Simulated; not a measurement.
# Bands by layer and vacuum level of monolayer HfNCl, part 2 of 4

Aim: the bands that angle-resolved photoemission would see on monolayer HfNCl, and the vacuum level. Spin–orbit coupling is left out of the bands unless a step names it.

DFT, PBEsol, plane-wave PAW, default files, scalar-relativistic.

So far, gap on the k-mesh (eV): step 2 (relaxing the atoms) 2.34.

### 3. Layer-resolved bands, DOS and potential (continued)

Peaks of A(k,E) at the labelled points: for each region the eleven nearest the zero at most, each over 6 % of that point's highest, and the highest may be left out; weight and spread sum the levels within three half widths or 0.3 eV, so near peaks share levels. Peaks of the spectral function, the first 40 of 96 rows:

```
point  weight on  E (eV)  A (1/eV)  weight near the peak  rms spread of levels (eV)
    K      total   -4.52      4.51                     2                          0
    K      total   -3.64      5.75                     3                      0.075
    K      total   -3.06     4.743                     2                       0.02
    K      total    -2.2     4.578                     2                          0
    K      total   -1.28     4.447                     2                          0
    K      total    -0.1      2.25                     1                          0
    K      total    2.34     2.201                     1                          0
    K      total     3.6     2.219                     1                          0
    K      total    5.44     4.551                     2                          0
    K      total    5.94     2.965                     2                      0.163
    K      total    6.26     2.847                     2                      0.163
    K        top   -4.52     1.425                 0.634                          0
    K        top   -3.62     2.145                 0.965                      0.039
    K        top   -3.06     2.002                 0.876                       0.02
    K        top    -2.2     0.939                 0.394                          0
    K        top    -1.3     0.784                 0.347                          0
    K        top    2.34     0.247                 0.109                          0
    K        top     3.6     0.343                 0.152                          0
    K        top    5.44     1.264                  0.56                          0
    K        top    5.94     0.769                 0.539                      0.163
    K        top    6.26     0.782                 0.539                      0.163
    K     middle   -4.52     1.635                  0.72                          0
    K     middle   -3.78      2.16                  1.06                      0.061
    K     middle   -3.06     0.719                 0.239                       0.02
    K     middle    -2.2      2.68                 1.204                          0
    K     middle   -1.28     2.836                 1.285                          0
    K     middle    -0.1     1.996                 0.908                          0
    K     middle    2.34     1.675                 0.768                          0
    K     middle     3.6     1.493                 0.678                          0
    K     middle    5.44     1.989                 0.866                          0
    K     middle    5.94     1.398                 0.902                      0.163
    K     middle    6.26     1.255                 0.902                      0.163
    Γ      total      -4     6.478                     3                      0.035
    Γ      total    -3.4     6.073                     3                      0.057
    Γ      total   -2.24     2.487                     1                          0
    Γ      total   -1.28      8.26                     4                      0.032
    Γ      total       0      2.29                     1                          0
    Γ      total    3.46      4.61                     3                      0.198
    Γ      total    3.88     2.844                     3                      0.198
    Γ      total    4.66     4.976                     3                      0.134
```

The DOS has structure finer than the step of the table below, so its rows give means over 2 eV, whole bins alone (the curve runs from -16.9 to 5.71 eV). Peaks (eV: height): total -10.7: 112; Hf 4f -10.7: 111; Cl 3p -3.8: 4.87, -3.2: 4.37, -2.0: 3.65, -1.4: 3.65; N 2p -3.8: 2.94, -3.2: 2.12, -1.4: 2.82, -0.5: 3.34; Hf 5d 3.7: 3.56, 4.2: 2.87, 4.7: 3.46, 5.4: 3.76.

* holds the states left over by the projection beside any projected weight of its own. The DOS by E, zero at the valence-band maximum; means over each step; 7 of 9 lines; values in states/eV/cell:

```
E (eV)  total    Hf 4f    Cl 3p     N 2p   Hf 5d     N 2s    Hf 6s
   -14   2.33   0.0167  0.00853  0.00985   0.137    0.240    0.168
   -12   1.63    0.134  0.00287  0.00571   0.314     1.03   0.0646
   -10   14.0     13.8  0.00500   0.0304  0.0364   0.0785   0.0104
    -8      0        0        0        0       0        0        0
    -6  0.355  0.00107   0.0869    0.130  0.0926   6.7e-4   0.0378
    -4   5.30  0.00916     2.33     1.50    1.14   0.0401    0.146
    -2   4.93   0.0153     2.69     1.47   0.610   0.0205   0.0470
     0   1.42  0.00575    0.232    0.964   0.175  0.00183   0.0108
     2  0.217   1.5e-4  0.00863   0.0291   0.171   2.8e-4  0.00381
     4   2.86  0.00143    0.127    0.251    2.23   0.0281   0.0745
```

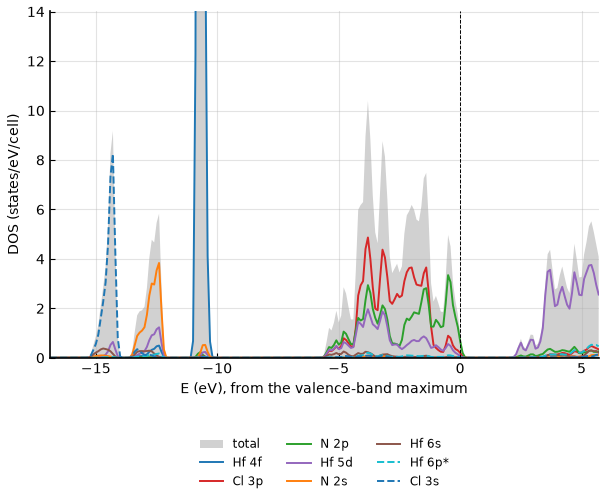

DOS, plotted against E. The peaks of deep states run off the scale.

This run's widths, added to any smearing of the DOS itself: Gaussian 0.6 eV, Lorentzian 0.2 eV plus 0.03 an eV of depth. Table of intensity by binding energy, zero at the valence-band maximum; values in % of the maximum within 13 eV:

```
binding energy (eV)  21.2 eV  40.8 eV  1486.7 eV  5414.7 eV  9251.7 eV
                  0     22.8     38.2      0.334      0.920       1.62
                  2     85.5     74.8       1.45       3.84       6.51
                  4     88.0     88.9       1.88       6.32       11.6
                  6     4.37     5.65      0.583      0.889       1.31
                  8    0.783     1.97       1.54       1.65       1.80
                 10        -     17.2       28.9       29.1       29.3
                 12        -     21.5       7.81       9.67       12.3
                 14        -     18.7       2.94       11.9       27.0
                 16        -     2.29      0.593       1.58       3.25
```

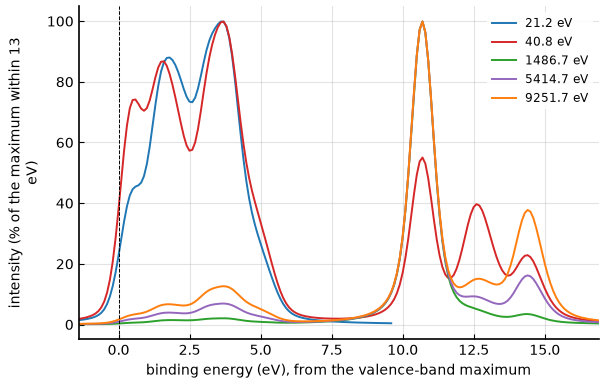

Intensity against binding energy.

Maxima picked by a test of local sharpness, so broad peaks and shoulders can be missing; peaks within 0.45 eV of a curve's cut are left out. Valence peaks, by row:

```
photon energy (eV)  binding energy (eV)  height (% of the maximum within 13 eV)  main shell  its share (%)
              21.2                 3.67                                     100       Cl 3p          50.89
              21.2                 1.77                                   88.11       Cl 3p          56.66
              40.8                14.37                                   22.91       Cl 3s          69.12
              40.8                12.62                                   39.73        N 2s           62.5
              40.8                10.67                                   55.13       Hf 4f          87.42
              40.8                 3.67                                     100        N 2p          61.54
              40.8                 1.57                                   86.94        N 2p          75.74
              40.8                 0.57                                   74.37        N 2p          85.78
              1487                10.67                                     100       Hf 4f          99.81
              5415                14.42                                    16.2       Cl 3s          87.76
              5415                10.67                                     100       Hf 4f          99.15
              5415                 3.67                                   6.915       Hf 5d          68.14
              9252                14.42                                   37.81       Cl 3s          90.54
              9252                12.67                                    15.1        N 2s          29.39
              9252                10.67                                     100       Hf 4f          98.19
              9252                 3.72                                   12.62       Hf 5d          67.22
```

The planar mean, electrostatic potential oscillates, so the rows of the table below give means over windows of 1 Å about each position, cut where the curve ends. Its maxima inside the range that stand out by 2 % of the span (Å: eV): 8.2: -1.55, 10.6: 1.27, 13.0: -1.55. Its minima: 7.7: -5.15, 9.6: -14.3, 11.6: -14.3, 13.5: -5.15.

From the valence-band maximum. Planar mean, electrostatic potential against z; means over each step:

```
z (Å)  planar mean, electrostatic potential (eV)
    0                                       6.68
    1                                       6.68
    2                                       6.68
    3                                       6.68
    4                                       6.68
    5                                       6.67
    6                                       6.33
    7                                      0.218
    8                                      -3.35
    9                                      -8.55
   10                                      -7.88
   11                                      -4.81
   12                                      -10.6
   13                                      -3.09
   14                                      -1.79
   15                                       5.95
   16                                       6.65
   17                                       6.68
   18                                       6.68
   19                                       6.68
   20                                       6.68
   21                                       6.68
```

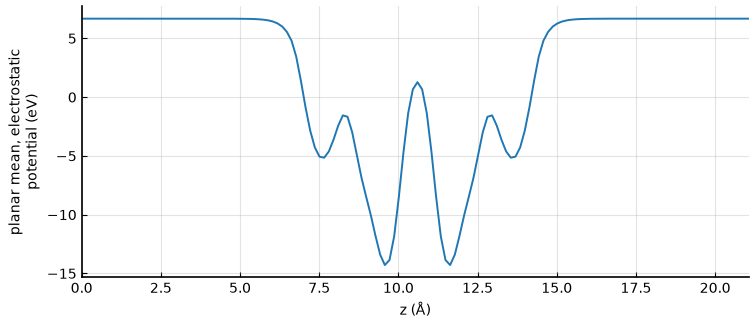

Planar mean, electrostatic potential against z.

The intensity has structure finer than the step of the table below, so its rows give means over 1 eV, whole bins alone (the curve runs from -16.9 to 1.41 eV). Peaks (eV: height): Cl K-beta -3.2: 99.9; Cl K-beta, E along x -2.6: 105; Cl K-beta, E along y -2.6: 105; Cl K-beta, E along z -3.7: 104, -1.9: 103; Cl L2,3 -14.4: 99.6.

Shapes are the site's partial DOS without matrix elements, which overweights lines from ligand s bands. Intensity against emission energy less the core level's binding energy, zero at the valence-band maximum; means over each step; 7 of 10 lines; values in % of the unpolarised maximum:

```
emission energy less the core level's binding energy (eV)  Cl K-beta  Cl K-beta, E along x  Cl K-beta, E along y  Cl K-beta, E along z  Cl L2,3  Hf L-beta5     N K
                                                      -16      0.328                 0.307                 0.307                 0.371     4.74        15.9  0.0943
                                                      -15      0.536                 0.453                 0.453                 0.702     40.7        21.3   0.297
                                                      -14      0.626                 0.524                 0.524                 0.830     54.7        27.1   0.392
                                                      -13      0.630                 0.590                 0.590                 0.710     8.89        31.1   0.613
                                                      -12      0.699                 0.692                 0.692                 0.713     2.26        31.3   0.384
                                                      -11      0.916                 0.904                 0.904                 0.941     1.14        28.9    1.69
                                                      -10       1.09                  1.07                  1.07                  1.13    0.665        27.2   0.821
                                                       -9       1.38                  1.36                  1.36                  1.40    0.365        28.1   0.368
                                                       -8       2.03                  2.01                  2.01                  2.06    0.259        32.7   0.486
                                                       -7       3.44                  3.42                  3.42                  3.48    0.203        42.2   0.860
                                                       -6       8.12                  8.29                  8.29                  7.79    0.210        58.0    3.52
                                                       -5       27.2                  25.8                  25.8                  29.9     1.03        78.2    24.8
                                                       -4       80.2                  76.1                  76.1                  88.4     1.77        95.0    63.4
                                                       -3       97.1                   102                   102                  86.5     1.22        98.8    52.2
                                                       -2       95.9                  96.7                  96.7                  94.2    0.375        89.3    63.3
                                                       -1       49.6                  49.9                  49.9                  49.0    0.121        72.7    72.3
                                                        0       15.9                  15.8                  15.8                  16.3    0.192        54.2    42.3
```

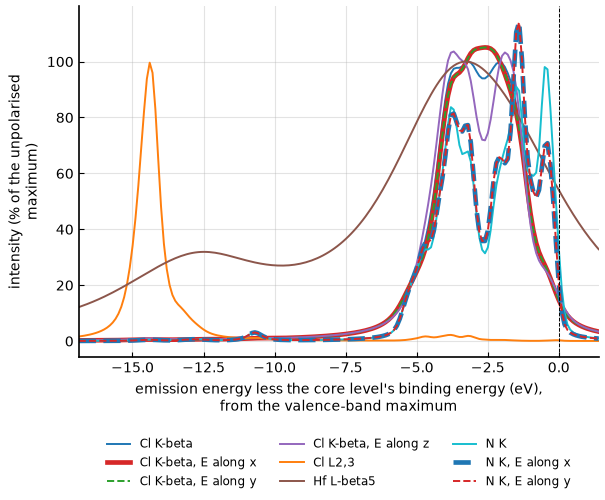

Intensity against emission energy less the core level's binding energy.

Recipe: projected DOS times atomic cross section and asymmetry factor (linear light, 30° from the polarisation), occupied states only, Fermi edge at 300 K, a Lorentzian width of 0.2 eV growing by 0.03 eV per eV of binding energy, and a resolution of 0.6 eV. Each atom is damped by exp[−depth/(λ cos θ)], θ = 0° from the normal, λ from the universal curve. Curves are cut 10 eV under the photon energy, above any shell that the free atom's threshold puts out of reach, or at the lower edge of the window: 9.6 eV at 21.2 eV, 16.9 eV at 40.8 eV, 16.9 eV at 1486.7 eV, 16.9 eV at 5414.7 eV and 16.9 eV at 9251.7 eV. A star in tables and legends marks shells that hold the states left over by the projection (0.3 % of the filled ones), a stand-in for orbitals that the files don't project on. Matrix elements of the solid and inelastic losses aren't modelled, nor non-dipole terms, which matter above 3 keV.

How the area divides among the shells (%):

```
shell  21.2 eV  40.8 eV  1486.7 eV  5414.7 eV  9251.7 eV
Cl 3s      0.0      4.7        2.8       13.1       23.8
Cl 3p     49.1      3.4        1.9        2.2        2.2
Hf 6s      0.0      0.0        0.1        1.3        3.5
Hf 5d     18.0     21.7        2.5       10.0       13.6
Hf 4f      0.0     11.1       91.6       70.8       52.9
 N 2s      0.0      8.1        1.0        2.4        3.4
 N 2p     32.7     50.9        0.1        0.0        0.0
```

Regions along c: top from 12.2 to 17.7 Å, middle from 9.1 to 12.1 Å. The top region's edge passes close to a layer, so the weights are only a guide.

States with weight above 0.08 nearest the zero at K of the zone, within the window kept, -5.5 to 6.3 eV (levels that the program groups as degenerate share a row):

```
E (eV)  weight, total  weight, top  weight, middle
 -4.53           2.00         0.63            0.72
 -3.79           1.00         0.06            0.87
 -3.63           2.00         0.90            0.19
 -3.08           1.00         0.45            0.11
 -3.04           1.00         0.43            0.13
 -2.19           2.00         0.39            1.20
 -1.29           2.00         0.35            1.28
 -0.09           1.00         0.04            0.91
  2.34           1.00         0.11            0.77
  3.60           1.00         0.15            0.68
```

States with weight above 0.08 nearest the zero at Γ of the zone, within the window kept, -5.5 to 6.3 eV (levels that the program groups as degenerate share a row):

```
E (eV)  weight, total  weight, top  weight, middle
 -4.05           1.00         0.26            0.48
 -3.98           2.00         0.24            1.49
 -3.48           1.00         0.41            0.18
 -3.36           2.00         0.29            1.40
 -2.23           1.00         0.32            0.36
 -1.31           2.00         0.80            0.40
 -1.24           2.00         0.85            0.30
  0.00           1.00         0.18            0.62
  3.46           2.00         0.45            1.08
  3.88           1.00         0.19            0.62
```

States with weight above 0.08 nearest the zero at M of the zone, within the window kept, -5.5 to 6.3 eV (levels that the program groups as degenerate share a row):

```
E (eV)  weight, total  weight, top  weight, middle
 -3.63           1.00         0.33            0.34
 -3.03           1.00         0.15            0.70
 -2.66           1.00         0.40            0.20
 -2.64           1.00         0.17            0.65
 -2.37           1.00         0.48            0.03
 -2.18           1.00         0.38            0.23
 -1.29           1.00         0.18            0.63
 -0.61           1.00         0.04            0.92
 -0.51           1.00         0.15            0.70
  3.54           1.00         0.12            0.76
```

The largest force component on a free atom is 0.066 eV/Å. The relaxation held a dispersion term that this run leaves out, so the two needn't agree; the term doesn't enter the levels.

Run time: 7.7 s on 4 threads of Arm Neoverse V2, shared host (SCF, states at listed k-points and DOS, PBEsol, HfNCl, 6 atoms, k-mesh 12×12×1, cutoff 420 eV).

[end of part 2 of 4]

[Logs are printed without paths, hosts, clocks, repeated set-up lines and the standing remarks that a program may print on its own settings, such as how far it seeks lower states.]

[Hosts, paths, dates, database ids (printed as entryN), source tags and the programs' standing remarks are cut or masked in the printed files.]

[Maps of the electrostatic potential energy from the program leave out the sawtooth potential of an applied field or a dipole correction, so their vacuum need not be flat; work functions include it.]
